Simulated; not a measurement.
# Run report: CH6Si, geometry relaxation

CH6Si, computed with RKS PBE0-D4/def2-TZVP.

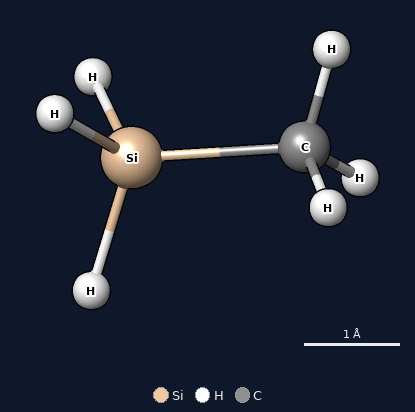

Fig. 1: The structure as given in the input (ball-and-stick view, seen at a tilt). Bond lengths as drawn: C–H 1.09 Å, C–Si 1.86 Å and H–Si 1.49 to 1.50 Å.

Key numbers

| quantity | value |
| --- | --- |
| outcome | converged |
| total energy | −9008.4155 eV |
| mean-field energy | −9008.3312 eV |
| dispersion energy | −0.0843 eV |
| SCF solution under orbital rotations | stable |
| largest force (length of the vector) at the end | 0.002 eV/Å |
| dipole moment | 0.83 D |
| hardware | 8 threads of Arm Neoverse V1, 23 GiB of memory available, shared host |
| wall time | 2.1 s (CPU time 13 s) |
| peak memory | 0.54 GiB |

Input
```yaml
crystal:
  periodic: [false, false, false]
  atoms:
    - {symbol: Si, position_ang: [-0.759792, -0.819864, 0.900601]}
    - {symbol: H, position_ang: [0.376161, -0.113783, 1.578645]}
    - {symbol: H, position_ang: [-0.152051, -1.864803, 0.031380]}
    - {symbol: H, position_ang: [-1.530070, -1.497699, 1.976729]}
    - {symbol: C, position_ang: [-1.791273, 0.382463, -0.075406]}
    - {symbol: H, position_ang: [-2.625470, -0.134199, -0.555654]}
    - {symbol: H, position_ang: [-2.199780, 1.159351, 0.574525]}
    - {symbol: H, position_ang: [-1.182467, 0.854971, -0.849749]}
basis:
  gaussian: {orbitals: def2-TZVP}
hamiltonian: {xc: pbe0, dispersion: d4}
relax: {f_tol: 0.005, max_steps: 200}
```

Launch command:
```bash
dft run in.yaml --threads 8 --pin off --events-out ev --progress --plain --max-ram 19148MiB
```

Log
```
Functional definition: PBE0
  name "PBE0"
  cite "Adamo & Barone, J. Chem. Phys. 110, 6158 (1999) doi:10.1063/1.478522"
  cite "Perdew, Burke & Ernzerhof, Phys. Rev. Lett. 77, 3865 (1996) doi:10.1103/PhysRevLett.77.3865"
  parent pbe
  parameter a = 0.25
  parameter kappa = 0.804
  parameter beta = 0.06672455060314922
  exchange = (1 - a)*pbe_x(kappa = kappa, mu = beta*pi^2/3) + a*exact_x
  correlation = pbe_c(beta = beta)
712 factors; their error is unknown
mean field evaluation 1: about -9003.5333 eV, gradient 4.6e1 eV
mean field evaluation 2: about -9001.8227 eV, gradient 4.9e1 eV
mean field evaluation 4: about -9008.2945 eV, gradient 5.4e-1 eV
mean field evaluation 8: about -9008.3228 eV, gradient 1.2e-2 eV
mean field -9008.32283068 eV, -331.0497579670 hartree, gradient 4.3e-5 eV, S^2 0.000000; 0 other end points of the search recorded, 0 dependent functions left out
the calculation of the forces begins
reference -9008.32285928 eV, -331.0497590178 hartree; 13, 13 occupied and 91, 91 virtual orbitals, 712 factors
relax step   1: F+E_penalty+E_count = -9008.40713440 eV  Δ(F+E_penalty+E_count) = +0.000e0 eV  max|allowed force component| = 4.798e-1 eV/Å  Δτ_max = 0.0000 Å  (21 SCF iters, accepted)
these checks for a lower state are left out or cut short: starts, cluster_reference, orbital_swaps, neighbouring_geometries, increment
712 factors; their error is unknown
mean field evaluation 16: about -9008.3303 eV, gradient 2.1e-1 eV
mean field -9008.33031055 eV, -331.0500328472 hartree, gradient 2.3e-5 eV, S^2 0.000000; 0 other end points of the search recorded, 0 dependent functions left out
the calculation of the forces begins
reference -9008.33033922 eV, -331.0500339006 hartree; 13, 13 occupied and 91, 91 virtual orbitals, 712 factors
relax step   2: F+E_penalty+E_count = -9008.41467343 eV  Δ(F+E_penalty+E_count) = -7.539e-3 eV  max|allowed force component| = 6.568e-2 eV/Å  Δτ_max = 0.0274 Å  (27 SCF iters, accepted)
these checks for a lower state are left out or cut short: starts, cluster_reference, orbital_swaps, neighbouring_geometries, increment
712 factors; their error is unknown
mean field -9008.33097487 eV, -331.0500572605 hartree, gradient 2.3e-5 eV, S^2 0.000000; 0 other end points of the search recorded, 0 dependent functions left out
the calculation of the forces begins
reference -9008.33100355 eV, -331.0500583145 hartree; 13, 13 occupied and 91, 91 virtual orbitals, 712 factors
relax step   3: F+E_penalty+E_count = -9008.41524281 eV  Δ(F+E_penalty+E_count) = -5.694e-4 eV  max|allowed force component| = 5.937e-2 eV/Å  Δτ_max = 0.0143 Å  (26 SCF iters, accepted)
these checks for a lower state are left out or cut short: starts, cluster_reference, orbital_swaps, neighbouring_geometries, increment
712 factors; their error is unknown
mean field evaluation 32: about -9008.3311 eV, gradient 8.0e-6 eV
mean field -9008.33113146 eV, -331.0500630151 hartree, gradient 8.0e-6 eV, S^2 0.000000; 0 other end points of the search recorded, 0 dependent functions left out
the calculation of the forces begins
reference -9008.33116014 eV, -331.0500640689 hartree; 13, 13 occupied and 91, 91 virtual orbitals, 712 factors
relax step   4: F+E_penalty+E_count = -9008.41543326 eV  Δ(F+E_penalty+E_count) = -1.905e-4 eV  max|allowed force component| = 1.537e-3 eV/Å  Δτ_max = 0.0032 Å  (20 SCF iters, accepted)
```

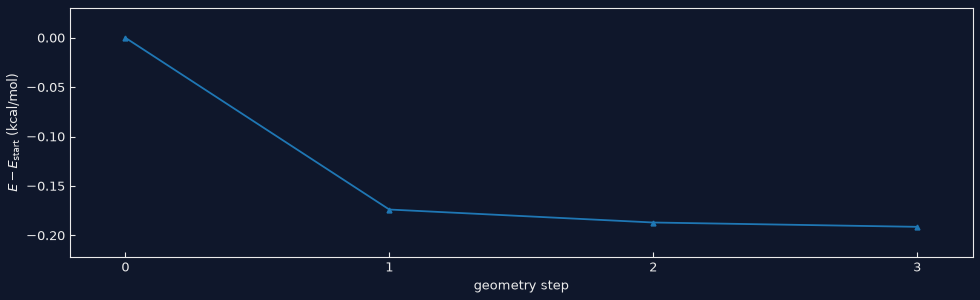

Fig. 2: Progress of the relaxation, step by step (the first geometry is step 0 here and step 1 in the log).

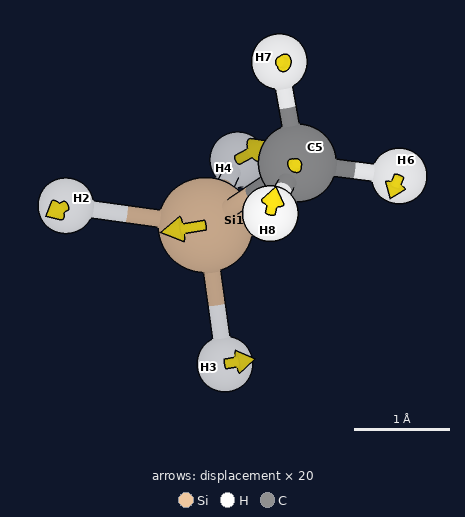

Fig. 3: The starting structure with the displacements as yellow arrows, magnified 20 times (ball-and-stick view, seen at a tilt). The two geometries are laid on each other by the best rigid fit. The largest moves after the best rigid fit, 0.025 Å, are those of Si1 and H4. By element the largest moves are Si 0.025 Å, H 0.025 Å, C 0.008 Å. Distances before and after: Si1–H2 1.500 → 1.488 Å, Si1–C5 1.861 → 1.871 Å. Among the angles that change: H4–Si1–C5 112.8° → 110.7°. The energy falls by 0.19 kcal/mol in 3 geometry steps. Largest force component: 0.48 eV/Å at the start, 0.0015 eV/Å at the end. (Atoms are counted from 1 in the order of the input.)

```
712 factors; their error is unknown
mean field -9008.33113146 eV, -331.0500630151 hartree, gradient 1.0e-5 eV, S^2 0.000000; 1 other end points of the search recorded, 0 dependent functions left out
the calculation of the forces begins
reference -9008.33116014 eV, -331.0500640689 hartree; 13, 13 occupied and 91, 91 virtual orbitals, 712 factors
Total energy: -9008.41546194 eV, -331.0531621029 hartree
Atom 0 at    -0.737743    -0.818910     0.912685 Å, force    -0.000099    -0.000065    -0.000221 eV/Å
Atom 1 at     0.389125    -0.108138     1.575605 Å, force    -0.000200     0.000538    -0.000305 eV/Å
Atom 2 at    -0.167544    -1.870628     0.027699 Å, force    -0.000110    -0.000391    -0.000187 eV/Å
Atom 3 at    -1.549529    -1.487182     1.965709 Å, force    -0.000292    -0.000088     0.000104 eV/Å
Atom 4 at    -1.786649     0.376813    -0.071980 Å, force    -0.000395     0.001537    -0.001121 eV/Å
Atom 5 at    -2.614958    -0.143186    -0.558312 Å, force     0.001165     0.000143     0.001062 eV/Å
Atom 6 at    -2.204933     1.150338     0.575849 Å, force     0.000051    -0.001032    -0.000183 eV/Å
Atom 7 at    -1.192509     0.867330    -0.846184 Å, force    -0.000120    -0.000641     0.000850 eV/Å
Dipole moment:    -0.097168     0.110805    -0.091215 e Å
```

Trajectory as extended XYZ (Å, eV, eV/Å), 4 frames, from step=1 to step=4
```
8
Properties=species:S:1:pos:R:3:forces:R:3 step=1 energy=-9008.40713
Si   -0.7598   -0.8199    0.9006    0.4798  -0.0230   0.3121
H     0.3762   -0.1138    1.5786   -0.1390  -0.0314  -0.1045
H    -0.1521   -1.8648    0.0314   -0.0861   0.0045  -0.0462
H    -1.5301   -1.4977    1.9767   -0.1112  -0.0071  -0.0525
C    -1.7913    0.3825   -0.0754   -0.1074  -0.0288  -0.0484
H    -2.6255   -0.1342   -0.5557   -0.0016   0.0471  -0.0369
H    -2.1998    1.1594    0.5745    0.0170   0.0133  -0.0296
H    -1.1825    0.8550   -0.8497   -0.0514   0.0253   0.0060
8
Properties=species:S:1:pos:R:3:forces:R:3 step=2 energy=-9008.41467
Si   -0.7392   -0.8161    0.9131    0.0657  -0.0646   0.0514
H     0.3872   -0.0979    1.5781   -0.0545  -0.0456  -0.0280
H    -0.1695   -1.8655    0.0234    0.0132   0.0138   0.0159
H    -1.5516   -1.4943    1.9602    0.0160   0.0157   0.0081
C    -1.7869    0.3742   -0.0702   -0.0292   0.0417  -0.0331
H    -2.6199   -0.1412   -0.5536    0.0119  -0.0037   0.0033
H    -2.1979    1.1525    0.5760   -0.0045   0.0182  -0.0070
H    -1.1870    0.8546   -0.8460   -0.0186   0.0243  -0.0105
8
Properties=species:S:1:pos:R:3:forces:R:3 step=3 energy=-9008.41524
Si   -0.7374   -0.8201    0.9134   -0.0403   0.0505  -0.0392
H     0.3886   -0.1091    1.5753    0.0132   0.0097   0.0085
H    -0.1668   -1.8714    0.0297    0.0037  -0.0088  -0.0139
H    -1.5472   -1.4892    1.9662   -0.0129  -0.0032   0.0101
C    -1.7881    0.3786   -0.0731    0.0513  -0.0594   0.0500
H    -2.6154   -0.1419   -0.5588   -0.0183  -0.0080  -0.0110
H    -2.2056    1.1518    0.5747   -0.0065   0.0099   0.0103
H    -1.1928    0.8677   -0.8463    0.0099   0.0093  -0.0149
8
Properties=species:S:1:pos:R:3:forces:R:3 step=4 energy=-9008.41543
Si   -0.7377   -0.8189    0.9127   -0.0001  -0.0001  -0.0002
H     0.3891   -0.1081    1.5756   -0.0002   0.0005  -0.0003
H    -0.1675   -1.8706    0.0277   -0.0001  -0.0004  -0.0002
H    -1.5495   -1.4872    1.9657   -0.0003  -0.0001   0.0001
C    -1.7866    0.3768   -0.0720   -0.0004   0.0015  -0.0011
H    -2.6150   -0.1432   -0.5583    0.0012   0.0001   0.0011
H    -2.2049    1.1503    0.5758    0.0001  -0.0010  -0.0002
H    -1.1925    0.8673   -0.8462   -0.0001  -0.0006   0.0008
```
